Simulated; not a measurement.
# Second-order quadrupolar lines: ²⁷Al in BaAl₂Si₂O₈

BaAl₂Si₂O₈ in the trigonal space group P3̄m1. The field gradients at the nuclei come from a PBEsol calculation by the program. ²⁷Al has spin 5/2. Drawn is its central transition under fast spinning, to second order in the quadrupolar coupling, with 0.25 ppm of broadening; dotted lines mark the isotropic shift.

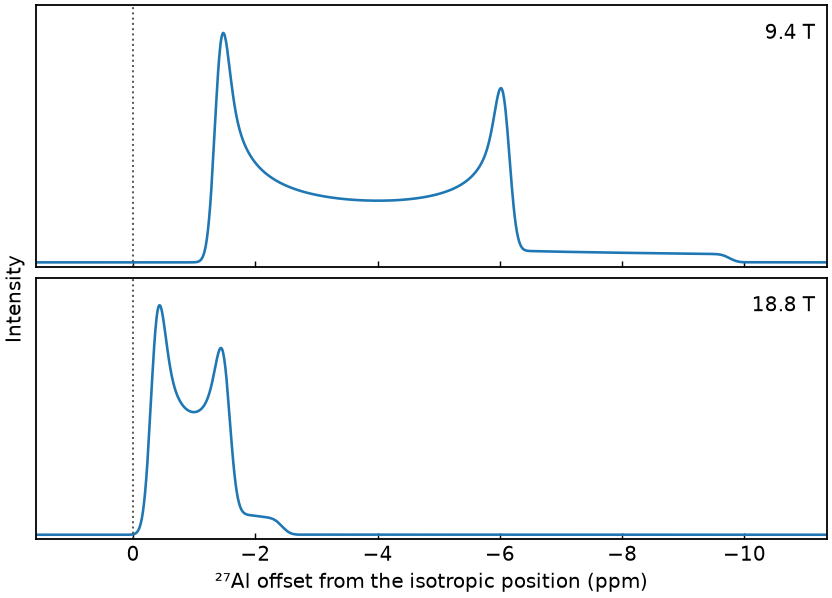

| site | neighbours | atoms in the computed cell | C_Q (MHz) | η |
| --- | --- | --- | --- | --- |
| Al | four O at 1.72 to 1.77 Å | 2 | 2.66 | 0.00 |

One site gives one such line: its steps and horns come from crystallites in all orientations, not from several sites. The second-order effect pulls the line to the right of its isotropic position, the centre of gravity of Al by 3.9 ppm at 9.4 T and by 1.0 ppm at 18.8 T. In ppm it falls with the square of the field, so the width shrinks by the same factor, 4.0. The structure is taken as given: this run doesn't tell whether it is the form that the compound takes at room conditions.

Measured cost: 1.2 s on 4 threads of Arm Neoverse V2, shared host (SCF and fields at the nuclei, PBEsol, BaAl2Si2O8, 13 atoms, k-mesh 4×4×3, cutoff 420 eV).
